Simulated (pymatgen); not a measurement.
# Replacing Sc by Al in Sc₁₁Ru₄: what the powder lines tell

Sc₁₁Ru₄, cubic, space group Fm3̄m (No. 225); a = 13.358 Å (computed by DFT). Kinematic patterns for neutrons of 2.41 Å, with 40 % of the Sc atoms replaced at random by Al. Each pattern is scaled to its strongest line.

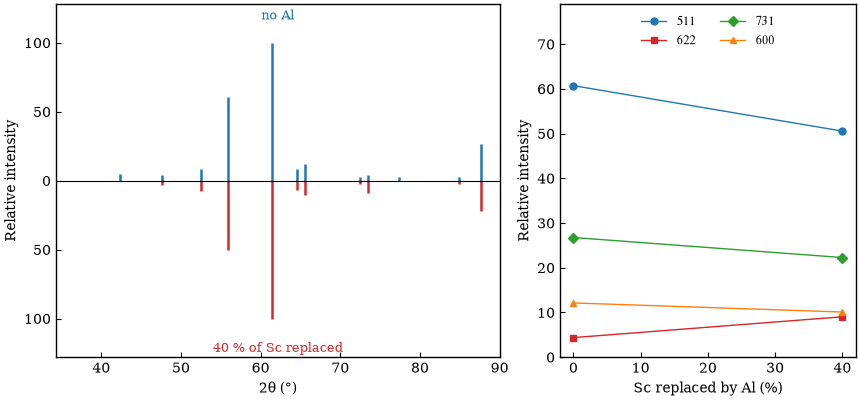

(511) at 55.90° changes most, from 61 % of the strongest line to 51 %. For neutrons Sc has a scattering length of 12.3 fm and Al one of 3.4 fm, so the site's average goes to 8.8 fm. The cell was kept fixed, so the lines stay where they are; in a real solid solution the lattice constants would change too and shift them. Whether Sc₁₁Ru₄ takes this structure at room conditions isn't tested here.

Measured cost of the runs behind these results (pymatgen, neutron powder pattern, Sc11Ru4): 2 runs, 1.4 to 1.7 s each, on 1 thread of Intel Xeon 6975P-C (Granite Rapids), shared host.
